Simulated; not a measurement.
Run report: Si2HO (charge +1), single-point calculation

Si2HO, charge +1, computed with RKS r2SCAN-D4/def2-TZVPP.

The geometry comes from this level: PBE0-D4/def2-TZVP.

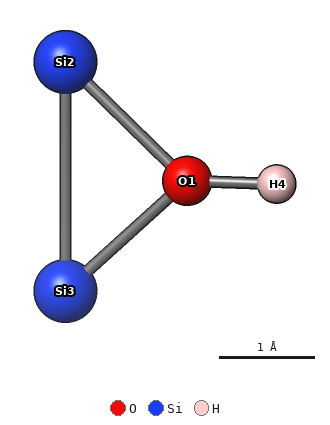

The input geometry (ball-and-stick view, seen at a tilt; atoms are numbered from 1 in the order of the input).

## Results in brief

- outcome: converged
- total energy: −17807.9540 eV
- mean-field energy: −17807.9364 eV
- dispersion energy: −0.0176 eV
- SCF solution under orbital rotations: stable
- hardware: 2 threads of Arm Neoverse V2, 23 GiB of memory available, shared host
- wall time: 1.9 s (CPU time 3.5 s)
- peak memory: 0.15 GiB

## Input
```yaml
crystal:
  periodic: [false, false, false]
  atoms:
    - {symbol: O, position_ang: [-0.206141, 0.129163, -0.340631]}
    - {symbol: Si, position_ang: [-0.085157, 0.599125, 1.391034]}
    - {symbol: Si, position_ang: [0.976733, -1.157762, 0.082214]}
    - {symbol: H, position_ang: [-0.685435, 0.429474, -1.132618]}
basis:
  gaussian: {orbitals: def2-TZVPP}
total_charge: 1
hamiltonian: {xc: r2scan, dispersion: d4}
```

Launched with:
```bash
dft run in.yaml --threads 2 --pin off --events-out ev --progress --plain --max-ram 4352MiB
```

## Log
```
Functional definition: r2SCAN
  name "r2SCAN"
  cite "Furness, Kaplan, Ning, Perdew & Sun, J. Phys. Chem. Lett. 11, 8208 (2020) doi:10.1021/acs.jpclett.0c02405"
  cite "Furness, Kaplan, Ning, Perdew & Sun, J. Phys. Chem. Lett. 11, 9248 (2020) doi:10.1021/acs.jpclett.0c03077"
  parent r2scan
  parameter k0 = 0.174
  parameter k1 = 0.065
  parameter a1 = 4.9479
  exchange = r2scan_x(k0 = k0, k1 = k1, a1 = a1)
  correlation = r2scan_c
786 factors; their error is unknown
mean field evaluation 1: about -17789.7998 eV, gradient 1.0e2 eV
mean field evaluation 2: about -17658.4808 eV, gradient 2.1e2 eV
mean field evaluation 4: about -17807.2519 eV, gradient 1.6e1 eV
mean field evaluation 8: about -17807.9697 eV, gradient 1.3e-1 eV
mean field evaluation 16: about -17807.9364 eV, gradient 8.0e-5 eV
mean field -17807.93639418 eV, -654.4295918334 hartree, gradient 1.5e-6 eV, S^2 0.000000; 0 other end points of the search recorded, 0 dependent functions left out
reference -17807.93640357 eV, -654.4295921783 hartree; 18, 18 occupied and 111, 111 virtual orbitals, 786 factors
Total energy: -17807.95401749 eV, -654.4302394779 hartree
```
